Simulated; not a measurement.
# AlNH+ (triplet): correlated methods under varied settings

What do other methods and options give for AlNH+ (triplet) at this geometry, and how long do they take?

Program: an electronic-structure code, Gaussian basis. Level of theory: the settings change from run to run. These are calculated values, not measurements.

18 further runs of the same task are left out: 3 for a known fault of the program, 5 that didn't finish, 10 set aside as unsound or not needed.

## 1. The geometry

The geometry is a PBE0/def2-TZVP stationary point (not a proven minimum) of the parent state, kept for this charge and spin.

3 atoms, charge 1, spin multiplicity 3.

Atoms are counted from 1 here; the program's logs count them from 0.

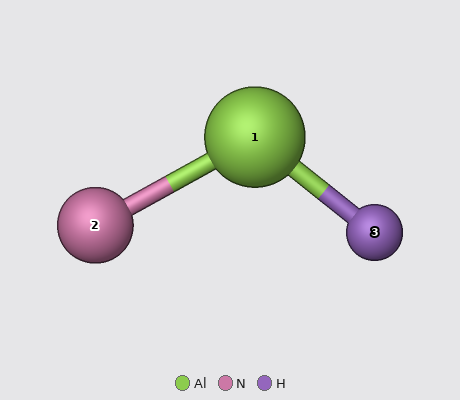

The geometry (aluminium green, nitrogen pink, hydrogen purple); atoms are numbered from 1 in the order of the file.

## 2. CASSCF(8,7)/6-31G

File in.yaml:

```yaml
crystal:
  periodic: [false, false, false]
  atoms:
    - {symbol: Al, position_ang: [0.000000, -0.104664, 0.617425]}
    - {symbol: N, position_ang: [0.000000, 0.107524, -1.289743]}
    - {symbol: H, position_ang: [0.000000, 1.307572, 1.394905]}
basis:
  gaussian: {orbitals: 6-31G}
total_charge: 1
magnetization: {spin_polarized: false, initial_magnetization: 2}
correlation: {active_space: {window: {electrons: 8, orbitals: 7}}}
```

Command:

```console
$ dft run in.yaml --threads 1 --pin off --events-out ev --progress --plain --max-ram 2393MiB
```

The log of the run:

```text
Functional definition: HF
  name "HF"
  cite "Fock, Z. Phys. 61, 126 (1930) doi:10.1007/BF01340294"
  parent pbe
  exchange = exact_x
  correlation = 0
302 factors; integrals over basis functions are off by at most 1.5e-4 eV
mean field evaluation 1: about -8057.1536 eV, gradient 4.4e1 eV
mean field evaluation 2: about -8057.1885 eV, gradient 4.4e1 eV
mean field evaluation 4: about -8066.2983 eV, gradient 1.4e1 eV
mean field evaluation 8: about -8068.1158 eV, gradient 1.9e0 eV
mean field evaluation 16: about -8068.1816 eV, gradient 8.0e-3 eV
mean field evaluation 32: about -8066.5538 eV, gradient 2.4e-6 eV
mean field evaluation 64: about -8066.8637 eV, gradient 2.1e0 eV
mean field evaluation 96: about -8060.3136 eV, gradient 6.2e0 eV
mean field -8068.18158990 eV, -296.5002046189 hartree, gradient 2.8e-6 eV, S^2 2.000000; 7 other end points of the search recorded, 0 dependent functions left out
reference -8068.18158990 eV, -296.5002046189 hartree; 11, 9 occupied and 13, 15 virtual orbitals, 302 factors
state -8069.91400140 eV, -296.5638695673 hartree
Total energy: -8069.91400140 eV, -296.5638695673 hartree
```

It took 2.8 s on 1 thread of Arm Neoverse V2, shared host.

From the report: 1,225 determinants; active occupations 2.00, 1.96, 1.79, 1.00, 1.00, 0.21, 0.03.

## 3. CASSCF(4,6)/cc-pVDZ

Edit in.yaml of step 2 so:

```diff
@@ -7,5 +7,5 @@
 basis:
-  gaussian: {orbitals: 6-31G}
+  gaussian: {orbitals: cc-pVDZ}
 total_charge: 1
 magnetization: {spin_polarized: false, initial_magnetization: 2}
-correlation: {active_space: {window: {electrons: 8, orbitals: 7}}}
+correlation: {active_space: {window: {electrons: 4, orbitals: 6}, states: [{multiplicity: 3, weights: [0.5, 1, 0.5, 1]}, {multiplicity: 5, weights: [1]}], root: 3}}
```

The command is unchanged.

The log of the run:

```text
Functional definition: HF
  name "HF"
  cite "Fock, Z. Phys. 61, 126 (1930) doi:10.1007/BF01340294"
  parent pbe
  exchange = exact_x
  correlation = 0
671 factors; integrals over basis functions are off by at most 2.0e-7 eV
mean field evaluation 1: about -8059.7420 eV, gradient 4.2e1 eV
mean field evaluation 2: about -8059.7443 eV, gradient 4.2e1 eV
mean field evaluation 4: about -8067.9466 eV, gradient 1.3e1 eV
mean field evaluation 8: about -8069.5137 eV, gradient 1.7e0 eV
mean field evaluation 16: about -8069.5633 eV, gradient 2.1e-6 eV
mean field evaluation 32: about -8069.5633 eV, gradient 1.3e-2 eV
mean field evaluation 64: about -8063.5101 eV, gradient 7.8e0 eV
mean field -8069.56329295 eV, -296.5509812693 hartree, gradient 2.1e-6 eV, S^2 2.000000; 7 other end points of the search recorded, 0 dependent functions left out
reference -8069.56329295 eV, -296.5509812693 hartree; 11, 9 occupied and 26, 28 virtual orbitals, 671 factors
state -8070.72119396 eV, -296.5935333468 hartree
state -8068.84850200 eV, -296.5247131865 hartree
state -8068.78944269 eV, -296.5225427968 hartree
state -8067.09796858 eV, -296.4603822698 hartree
state -8069.15149563 eV, -296.5358479969 hartree
Total energy: -8067.09796858 eV, -296.4603822698 hartree
```

It took 1.7 s on 1 thread of Arm Neoverse V2, shared host.

From the report: 225 determinants; active occupations (of the averaged states) 1.21, 1.21, 1.01, 0.52, 0.04, 0.01.

## 4. CCSDT/6-31G

File in.yaml:

```yaml
crystal:
  periodic: [false, false, false]
  atoms:
    - {symbol: Al, position_ang: [0.000000, -0.104664, 0.617425]}
    - {symbol: N, position_ang: [0.000000, 0.107524, -1.289743]}
    - {symbol: H, position_ang: [0.000000, 1.307572, 1.394905]}
basis:
  gaussian: {orbitals: 6-31G, fitting: {mean_field: def2-universal-jkfit}}
total_charge: 1
magnetization: {spin_polarized: true, initial_magnetization: 2}
hamiltonian: {xc: {name: B3LYP}}
correlation: {method: ccsdt, electrons: valence}
accuracy: high
```

The command is unchanged.

The log of the run:

```text
Functional definition: B3LYP
  name "B3LYP"
  cite "Stephens, Devlin, Chabalowski & Frisch, J. Phys. Chem. 98, 11623 (1994) doi:10.1021/j100096a001"
  cite "Becke, Phys. Rev. A 38, 3098 (1988) doi:10.1103/PhysRevA.38.3098"
  cite "Lee, Yang & Parr, Phys. Rev. B 37, 785 (1988) doi:10.1103/PhysRevB.37.785"
  cite "Vosko, Wilk & Nusair, Can. J. Phys. 58, 1200 (1980) doi:10.1139/p80-159"
  parameter a0 = 0.2
  parameter ax = 0.72
  parameter ac = 0.81
  exchange = (1 - a0 - ax)*slater_x + ax*b88_x + a0*exact_x
  correlation = (1 - ac)*vwn_rpa_c + ac*lyp_c
223 factors; integrals over basis functions are off by at most 1.0e-1 eV
mean field evaluation 1: about -8059.7603 eV, gradient 6.3e1 eV
mean field evaluation 2: about -8059.7601 eV, gradient 6.3e1 eV
mean field evaluation 4: about -8075.8594 eV, gradient 3.6e1 eV
mean field evaluation 8: about -8089.7250 eV, gradient 5.6e-1 eV
mean field evaluation 16: about -8089.7595 eV, gradient 1.2e-3 eV
mean field evaluation 32: about -8088.8184 eV, gradient 6.0e0 eV
mean field -8089.75954821 eV, -297.2931799607 hartree, gradient 2.8e-8 eV, S^2 2.119198; 2 other end points of the search recorded, 0 dependent functions left out
6 core orbitals not correlated: weight in the atoms' cores, before any rotation towards them, 1.000 or more for the frozen orbitals, at most 0.000 for the correlated occupied ones
reference -8068.13875415 eV, -296.4986304343 hartree; 5, 3 occupied and 13, 15 virtual orbitals, 223 factors
second order -2.65480950 eV of doubles, -0.25304692 eV of singles
cycle   1  -3.00520697 eV  change   -9.7e-2 eV  update   9.6e-2
cycle   2  -3.21891897 eV  change   -2.1e-1 eV  update   5.6e-2
cycle   3  -3.39508044 eV  change   -1.8e-1 eV  update   2.8e-2
cycle   4  -3.40453806 eV  change   -9.5e-3 eV  update   1.4e-2
cycle   5  -3.41079388 eV  change   -6.3e-3 eV  update   1.2e-2
cycle   6  -3.42580878 eV  change   -1.5e-2 eV  update   8.6e-3
cycle   7  -3.43625054 eV  change   -1.0e-2 eV  update   7.0e-3
cycle   8  -3.44464975 eV  change   -8.4e-3 eV  update   5.1e-3
cycle   9  -3.45325446 eV  change   -8.6e-3 eV  update   3.2e-3
cycle  10  -3.45422964 eV  change   -9.8e-4 eV  update   2.1e-3
cycle  11  -3.45584343 eV  change   -1.6e-3 eV  update   1.4e-3
cycle  12  -3.45708758 eV  change   -1.2e-3 eV  update   9.4e-4
cycle  13  -3.45759358 eV  change   -5.1e-4 eV  update   6.1e-4
cycle  14  -3.45789980 eV  change   -3.1e-4 eV  update   3.9e-4
cycle  15  -3.45828632 eV  change   -3.9e-4 eV  update   2.6e-4
cycle  16  -3.45831667 eV  change   -3.0e-5 eV  update   1.8e-4
cycle  17  -3.45832180 eV  change   -5.1e-6 eV  update   1.2e-4
cycle  18  -3.45831853 eV  change    3.3e-6 eV  update   7.6e-5
cycle  19  -3.45830578 eV  change    1.3e-5 eV  update   4.7e-5
cycle  20  -3.45832202 eV  change   -1.6e-5 eV  update   3.5e-5
cycle  21  -3.45834978 eV  change   -2.8e-5 eV  update   2.6e-5
cycle  22  -3.45837348 eV  change   -2.4e-5 eV  update   1.9e-5
cycle  23  -3.45840529 eV  change   -3.2e-5 eV  update   1.5e-5
cycle  24  -3.45842738 eV  change   -2.2e-5 eV  update   9.9e-6
cycle  25  -3.45843059 eV  change   -3.2e-6 eV  update   6.5e-6
cycle  26  -3.45844197 eV  change   -1.1e-5 eV  update   4.5e-6
cycle  27  -3.45844527 eV  change   -3.3e-6 eV  update   3.0e-6
cycle  28  -3.45844655 eV  change   -1.3e-6 eV  update   2.1e-6
cycle  29  -3.45844724 eV  change   -6.9e-7 eV  update   1.5e-6
cycle  30  -3.45844736 eV  change   -1.2e-7 eV  update   9.5e-7
cycle  31  -3.45844745 eV  change   -9.9e-8 eV  update   6.0e-7
cycle  32  -3.45844751 eV  change   -5.5e-8 eV  update   3.8e-7
cycle  33  -3.45844752 eV  change   -7.5e-9 eV  update   2.3e-7
cycle  34  -3.45844754 eV  change   -2.8e-8 eV  update   1.8e-7
cycle  35  -3.45844759 eV  change   -4.9e-8 eV  update   1.3e-7
cycle  36  -3.45844769 eV  change   -9.2e-8 eV  update   1.0e-7
cycle  37  -3.45844775 eV  change   -6.2e-8 eV  update   8.1e-8
cycle  38  -3.45844785 eV  change   -1.0e-7 eV  update   5.8e-8
cycle  39  -3.45844788 eV  change   -2.8e-8 eV  update   3.6e-8
cycle  40  -3.45844793 eV  change   -5.0e-8 eV  update   3.4e-8
cycle  41  -3.45844797 eV  change   -4.3e-8 eV  update   2.4e-8
cycle  42  -3.45844803 eV  change   -5.7e-8 eV  update   1.6e-8
cycle  43  -3.45844804 eV  change   -1.8e-8 eV  update   8.9e-9
cycle  44  -3.45844805 eV  change   -7.3e-9 eV  update   5.6e-9
cycle  45  -3.45844805 eV  change    4.6e-9 eV  update   3.3e-9
cycle  46  -3.45844805 eV  change   -2.2e-9 eV  update   2.0e-9
cycle  47  -3.45844805 eV  change   -1.4e-9 eV  update   1.1e-9
cycle  48  -3.45844805 eV  change  -3.0e-10 eV  update  5.9e-10
Total energy: -8071.59720221 eV, -296.6257260560 hartree
```

Run time: 3.1 s. Hardware: 1 thread of Arm Neoverse V2, shared host.

From the report: ⟨S²⟩ of the determinant 2.119 (pure triplet: 2.00); correlation -3.4584 eV; T1 0.029; largest double amplitude 0.11. The orbitals are Kohn-Sham ones, so correlation energy and T1 don't compare with those on Hartree-Fock orbitals.

## 5. CASSCF(6,5)/6-31G

File in.yaml:

```yaml
crystal:
  periodic: [false, false, false]
  atoms:
    - {symbol: Al, position_ang: [0.000000, -0.104664, 0.617425]}
    - {symbol: N, position_ang: [0.000000, 0.107524, -1.289743]}
    - {symbol: H, position_ang: [0.000000, 1.307572, 1.394905]}
basis:
  gaussian: {orbitals: 6-31G}
total_charge: 1
magnetization: {spin_polarized: false, initial_magnetization: 2}
correlation: {active_space: {window: {electrons: 6, orbitals: 5}}}
```

Launched as before.

The log of the run:

```text
Functional definition: HF
  name "HF"
  cite "Fock, Z. Phys. 61, 126 (1930) doi:10.1007/BF01340294"
  parent pbe
  exchange = exact_x
  correlation = 0
302 factors; integrals over basis functions are off by at most 1.5e-4 eV
mean field evaluation 1: about -8057.1536 eV, gradient 4.4e1 eV
mean field evaluation 2: about -8057.1885 eV, gradient 4.4e1 eV
mean field evaluation 4: about -8066.2983 eV, gradient 1.4e1 eV
mean field evaluation 8: about -8068.1158 eV, gradient 1.9e0 eV
mean field evaluation 16: about -8068.1816 eV, gradient 8.0e-3 eV
mean field evaluation 32: about -8066.5538 eV, gradient 2.4e-6 eV
mean field evaluation 64: about -8066.8637 eV, gradient 2.1e0 eV
mean field evaluation 96: about -8060.3136 eV, gradient 6.2e0 eV
mean field -8068.18158990 eV, -296.5002046189 hartree, gradient 2.8e-6 eV, S^2 2.000000; 7 other end points of the search recorded, 0 dependent functions left out
reference -8068.18158990 eV, -296.5002046189 hartree; 11, 9 occupied and 13, 15 virtual orbitals, 302 factors
state -8069.37687474 eV, -296.5441305267 hartree
Total energy: -8069.37687474 eV, -296.5441305267 hartree
```

Wall time 0.45 s (1 thread of Arm Neoverse V2, shared host).

From the report: 100 determinants; active occupations 2.00, 1.78, 1.00, 1.00, 0.22.

## 6. HF/STO-3G

File in.yaml:

```yaml
crystal:
  periodic: [false, false, false]
  atoms:
    - {symbol: Al, position_ang: [0.000000, -0.104664, 0.617425]}
    - {symbol: N, position_ang: [0.000000, 0.107524, -1.289743]}
    - {symbol: H, position_ang: [0.000000, 1.307572, 1.394905]}
basis:
  gaussian: {orbitals: STO-3G}
total_charge: 1
magnetization: {spin_polarized: true, initial_magnetization: 2}
hamiltonian: {xc: hf}
scf: {lower_state_search: off}
output: {orbitals: {seedname: orbitals}}
```

The command is unchanged.

The log of the run:

```text
Functional definition: HF
  name "HF"
  cite "Fock, Z. Phys. 61, 126 (1930) doi:10.1007/BF01340294"
  parent pbe
  exchange = exact_x
  correlation = 0
these checks for a lower state are left out or cut short: stability, starts, cluster_reference, orbital_swaps, neighbouring_geometries, increment
169 factors; integrals over basis functions are off by at most 3.1e-5 eV
mean field evaluation 1: about -7967.9130 eV, gradient 2.4e1 eV
mean field evaluation 2: about -7967.9175 eV, gradient 2.4e1 eV
mean field evaluation 4: about -7974.7143 eV, gradient 3.4e0 eV
mean field evaluation 8: about -7975.6253 eV, gradient 1.2e0 eV
mean field evaluation 16: about -7975.7296 eV, gradient 2.4e-6 eV
mean field -7975.72957961 eV, -293.1026559069 hartree, gradient 2.4e-6 eV, S^2 2.697528; 0 other end points of the search recorded, 0 dependent functions left out
reference -7975.72957961 eV, -293.1026559069 hartree; 11, 9 occupied and 4, 6 virtual orbitals, 169 factors
Total energy: -7975.72957961 eV, -293.1026559069 hartree
Checks for a lower state left out: stability, starts, cluster_reference, orbital_swaps, neighbouring_geometries, increment
```

Wall time 0.06 s (1 thread of Arm Neoverse V2, shared host).

From the report: ⟨S²⟩ of the determinant 2.698 (pure triplet: 2.00). The determinant is far from a pure spin state, so its energy mixes those of several spin states (harmless only where they are near-degenerate, as at dissociation).

## 7. CCSD(T) on UHF/STO-3G

Edit in.yaml of step 6 so:

```diff
@@ -10,4 +10,3 @@
 magnetization: {spin_polarized: true, initial_magnetization: 2}
-hamiltonian: {xc: hf}
-scf: {lower_state_search: off}
-output: {orbitals: {seedname: orbitals}}
+hamiltonian: {pseudopotentials: {relativity: scalar}}
+correlation: {method: ccsd_t, electrons: all}
```

The command is unchanged.

The log of the run:

```text
Functional definition: HF
  name "HF"
  cite "Fock, Z. Phys. 61, 126 (1930) doi:10.1007/BF01340294"
  parent pbe
  exchange = exact_x
  correlation = 0
169 factors; integrals over basis functions are off by at most 3.1e-5 eV
mean field evaluation 1: about -7977.6541 eV, gradient 2.4e1 eV
mean field evaluation 2: about -7977.6588 eV, gradient 2.4e1 eV
mean field evaluation 4: about -7984.4229 eV, gradient 3.4e0 eV
mean field evaluation 8: about -7985.3436 eV, gradient 1.2e0 eV
mean field evaluation 16: about -7985.4458 eV, gradient 2.5e-6 eV
mean field evaluation 32: about -7985.0642 eV, gradient 1.8e0 eV
mean field evaluation 64: about -7981.7952 eV, gradient 3.8e-5 eV
mean field evaluation 96: about -7980.4405 eV, gradient 1.1e1 eV
mean field evaluation 128: about -7985.2781 eV, gradient 2.5e0 eV
mean field evaluation 160: about -7982.6605 eV, gradient 6.8e0 eV
mean field evaluation 192: about -7981.7622 eV, gradient 5.3e0 eV
mean field evaluation 224: about -7983.1785 eV, gradient 2.1e0 eV
mean field evaluation 256: about -7982.3045 eV, gradient 9.3e-2 eV
mean field evaluation 288: about -7981.1483 eV, gradient 2.3e-1 eV
mean field evaluation 320: about -7980.6167 eV, gradient 1.3e0 eV
mean field evaluation 352: about -7984.7329 eV, gradient 2.4e0 eV
mean field evaluation 384: about -7978.1274 eV, gradient 4.8e-1 eV
mean field evaluation 416: about -7976.3804 eV, gradient 3.6e0 eV
mean field evaluation 448: about -7978.1253 eV, gradient 8.7e0 eV
mean field evaluation 480: about -7985.4525 eV, gradient 1.0e-1 eV
mean field evaluation 512: about -7982.3969 eV, gradient 5.8e-1 eV
mean field evaluation 544: about -7982.0902 eV, gradient 8.6e-1 eV
mean field evaluation 576: about -7981.5055 eV, gradient 2.5e0 eV
mean field evaluation 608: about -7981.7966 eV, gradient 1.7e-1 eV
mean field evaluation 640: about -7980.1672 eV, gradient 2.5e0 eV
mean field -7985.44580788 eV, -293.4597207099 hartree, gradient 2.5e-6 eV, S^2 2.700342; 12 other end points of the search recorded, 0 dependent functions left out
determinant -7985.44580788 eV, -293.4597207099 hartree, with singles and doubles -7987.04823232 eV, -293.5186087219 hartree
determinant -7982.29821915 eV, -293.3440489579 hartree, with singles and doubles -7983.26199669 eV, -293.3794671289 hartree
determinant -7982.25126412 eV, -293.3423233923 hartree, with singles and doubles -7983.92763853 eV, -293.4039290154 hartree
determinant -7982.06497677 eV, -293.3354774583 hartree, with singles and doubles -7983.86297968 eV, -293.4015528465 hartree
determinant -7981.79515896 eV, -293.3255618367 hartree, with singles and doubles -7983.99833005 eV, -293.4065268808 hartree
reference -7985.44580788 eV, -293.4597207099 hartree; 11, 9 occupied and 4, 6 virtual orbitals, 169 factors
second order -0.88953676 eV of doubles, -0.00000000 eV of singles
cycle   1  -1.60392533 eV  change   -1.5e-3 eV  update   7.9e-3
cycle   2  -1.61312010 eV  change   -9.2e-3 eV  update   7.1e-3
cycle   3  -1.62406521 eV  change   -1.1e-2 eV  update   5.1e-3
cycle   4  -1.63926385 eV  change   -1.5e-2 eV  update   3.7e-3
cycle   5  -1.65393422 eV  change   -1.5e-2 eV  update   2.0e-3
cycle   6  -1.65696393 eV  change   -3.0e-3 eV  update   6.2e-4
cycle   7  -1.65703342 eV  change   -6.9e-5 eV  update   3.0e-4
cycle   8  -1.65681637 eV  change    2.2e-4 eV  update   1.6e-4
cycle   9  -1.65678009 eV  change    3.6e-5 eV  update   1.0e-4
cycle  10  -1.65681943 eV  change   -3.9e-5 eV  update   5.8e-5
cycle  11  -1.65681293 eV  change    6.5e-6 eV  update   2.6e-5
cycle  12  -1.65678105 eV  change    3.2e-5 eV  update   1.1e-5
cycle  13  -1.65677403 eV  change    7.0e-6 eV  update   4.8e-6
perturbative correction -0.05353580 eV, -0.0019674043 hartree
Total energy: -7987.15611771 eV, -293.5225734368 hartree
Relativity: scalar
```

Wall time 0.75 s (1 thread of Arm Neoverse V2, shared host).

From the report: ⟨S²⟩ of the determinant 2.700 (pure triplet: 2.00); correlation -1.7103 eV; T1 0.043; largest double amplitude 0.13. The determinant is far from a pure spin state, so its energy mixes those of several spin states (harmless only where they are near-degenerate, as at dissociation).

## 8. MP2 on UHF/6-31G

Edit in.yaml of step 7 so:

```diff
@@ -7,6 +7,6 @@
 basis:
-  gaussian: {orbitals: STO-3G}
+  gaussian: {orbitals: 6-31G}
 total_charge: 1
 magnetization: {spin_polarized: true, initial_magnetization: 2}
-hamiltonian: {pseudopotentials: {relativity: scalar}}
-correlation: {method: ccsd_t, electrons: all}
+correlation: {method: mp2, electrons: all}
+output: {forces: true}
```

Launched as before.

The log of the run:

```text
Functional definition: HF
  name "HF"
  cite "Fock, Z. Phys. 61, 126 (1930) doi:10.1007/BF01340294"
  parent pbe
  exchange = exact_x
  correlation = 0
302 factors; integrals over basis functions are off by at most 1.5e-4 eV
mean field evaluation 1: about -8058.8190 eV, gradient 3.4e1 eV
mean field evaluation 2: about -8058.8662 eV, gradient 3.4e1 eV
mean field evaluation 4: about -8067.7031 eV, gradient 4.5e0 eV
mean field evaluation 8: about -8068.7972 eV, gradient 1.5e0 eV
mean field evaluation 16: about -8069.0109 eV, gradient 9.8e-3 eV
mean field evaluation 32: about -8069.0109 eV, gradient 1.9e-6 eV
mean field evaluation 64: about -8066.2008 eV, gradient 2.2e-1 eV
mean field evaluation 96: about -8063.3707 eV, gradient 8.2e0 eV
mean field evaluation 128: about -8065.3599 eV, gradient 7.6e0 eV
mean field evaluation 160: about -8069.0100 eV, gradient 1.6e-1 eV
mean field -8069.01090478 eV, -296.5306813785 hartree, gradient 1.1e-6 eV, S^2 2.721707; 5 other end points of the search recorded, 0 dependent functions left out
reference -8069.01090478 eV, -296.5306813785 hartree; 11, 9 occupied and 13, 15 virtual orbitals, 302 factors
second order -1.67875404 eV of doubles, -0.00000000 eV of singles
the calculation of the forces begins
Total energy: -8070.68965882 eV, -296.5923744516 hartree
Atom 0 at     0.000000    -0.104664     0.617425 Å, force     0.000000     0.435503     1.958018 eV/Å
Atom 1 at     0.000000     0.107524    -1.289743 Å, force    -0.000000    -0.082621    -2.206909 eV/Å
Atom 2 at     0.000000     1.307572     1.394905 Å, force    -0.000000    -0.352882     0.248892 eV/Å
Dipole moment:    -0.000000    -0.330867     0.531340 e Å
```

Wall time 0.42 s (1 thread of Arm Neoverse V2, shared host).

From the report: ⟨S²⟩ of the determinant 2.722 (pure triplet: 2.00). The determinant is far from a pure spin state, so its energy mixes those of several spin states (harmless only where they are near-degenerate, as at dissociation).

## 9. NEVPT2(4,9)/cc-pVDZ

File in.yaml:

```yaml
crystal:
  periodic: [false, false, false]
  atoms:
    - {symbol: Al, position_ang: [0.000000, -0.104664, 0.617425]}
    - {symbol: N, position_ang: [0.000000, 0.107524, -1.289743]}
    - {symbol: H, position_ang: [0.000000, 1.307572, 1.394905]}
basis:
  gaussian: {orbitals: cc-pVDZ}
total_charge: 1
magnetization: {spin_polarized: false, initial_magnetization: 2}
correlation: {method: sc_nevpt2, electrons: outside_noble_gas, active_space: {window: {electrons: 4, orbitals: 9}}}
accuracy: high
```

Same command.

The log of the run:

```text
Functional definition: HF
  name "HF"
  cite "Fock, Z. Phys. 61, 126 (1930) doi:10.1007/BF01340294"
  parent pbe
  exchange = exact_x
  correlation = 0
749 factors; integrals over basis functions are off by at most 3.2e-9 eV
mean field evaluation 1: about -8059.7398 eV, gradient 4.2e1 eV
mean field evaluation 2: about -8059.7433 eV, gradient 4.2e1 eV
mean field evaluation 4: about -8067.9465 eV, gradient 1.3e1 eV
mean field evaluation 8: about -8069.5150 eV, gradient 1.7e0 eV
mean field evaluation 16: about -8069.5633 eV, gradient 8.8e-9 eV
mean field evaluation 32: about -8068.2033 eV, gradient 2.6e0 eV
mean field evaluation 64: about -8065.5800 eV, gradient 8.8e0 eV
mean field -8069.56329298 eV, -296.5509812705 hartree, gradient 2.8e-8 eV, S^2 2.000000; 7 other end points of the search recorded, 0 dependent functions left out
reference -8069.56329298 eV, -296.5509812705 hartree; 11, 9 occupied and 26, 28 virtual orbitals, 749 factors
state -8071.31164294 eV, -296.6152319466 hartree
state -8071.31164294 eV, -296.6152319466 hartree; corrected -8074.01048179 eV, -296.7144124450 hartree
Total energy: -8074.01048179 eV, -296.7144124450 hartree
```

Wall time 7 s (1 thread of Arm Neoverse V2, shared host).

From the report: 648 determinants; active occupations 1.87, 0.99, 0.99, 0.12, 0.01, 0.01, 0.00, 0.00, 0.00.

[end of part 1 of 2]
